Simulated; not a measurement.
# Fe3Co: what the fields show

```yaml
crystal:
  lattice:
    - [4.04330, 0.00000, 0.00000]
    - [0.00000, 4.04330, 0.00000]
    - [0.00000, 0.00000, 2.71010]
  atoms:
    - { symbol: Fe, position: [0.50000, 0.50000, 0.00000] }
    - { symbol: Fe, position: [0.50000, 0.00000, 0.50000] }
    - { symbol: Fe, position: [0.00000, 0.50000, 0.50000] }
    - { symbol: Co, position: [0.00000, 0.00000, 0.00000] }
```

Space group P4/mmm; a structure from a database of computed crystals, not necessarily the ambient phase; computed pressure about −10 GPa in this cell; the SCF solution may not be the lowest one; PAW files of the earlier set (soft_1); spin-polarised.

The calculation used an electronic-structure code, DFT LDA, scalar-relativistic, plane waves, PAW.

Core electrons are frozen (PAW), and the valence fields are smoothed inside the atomic spheres.

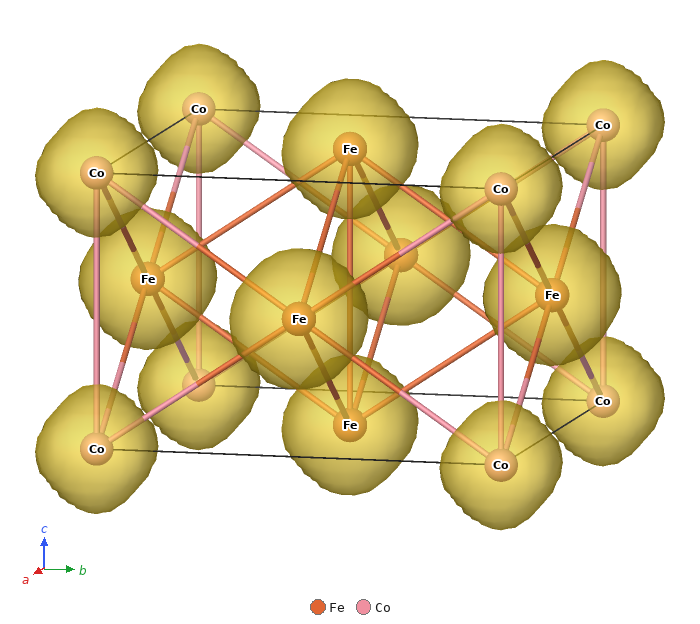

Figure 1. Isosurface of the magnetisation density (up minus down) at +0.5 e/Å³ (yellow), seen slightly off an axis. Sticks mark near contacts.

Q: Which atoms carry the moments, and with what signs?

A: The spin density sits on Fe: +2.5 μB (×2) and +2.2 μB; Co: +1.8 μB in one cell of 4 atoms: parallel moments (a ferromagnetic arrangement) in this solution. The cell of the calculation (4 atoms) carries 8.9 μB of net spin moment.

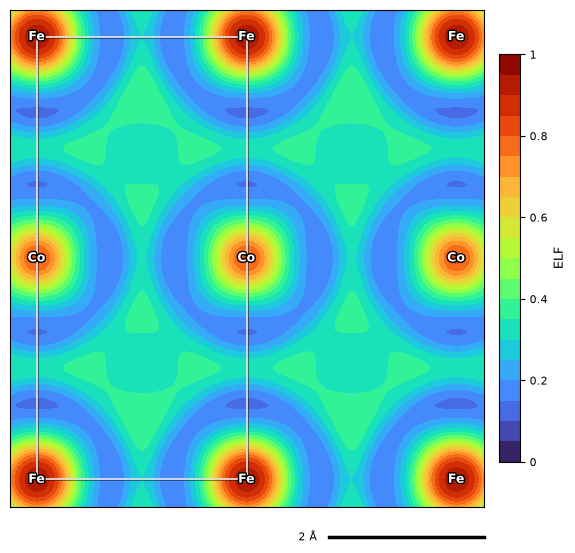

Figure 2. ELF on the (110) plane of the conventional cell.

Q: What do the fields say about this system?

A:
- The plane passes through Fe and Co nuclei.
- Co–Co (2.71 Å): the ELF is about 0.30 at the midpoint.
- Fe–Fe (2.71 Å): the ELF is about 0.30 at the midpoint.
- The features right at Fe and Co lie inside the PAW spheres, where the map follows smoothed inner orbitals and isn't to be read closely.

Time and hardware: the LDA single point behind this (4 atoms in its input) needed 26 s of wall time on 4 threads of Intel Xeon Platinum 8259CL (Skylake/Cascade Lake), with a peak memory of 0.96 GiB. The command was `dft run input.yaml --threads 4 --pin off --max-ram 8192MiB --backend cpu --events-out ev --progress --plain --runs-dir out`. The host was shared with other jobs. The program was a development build.
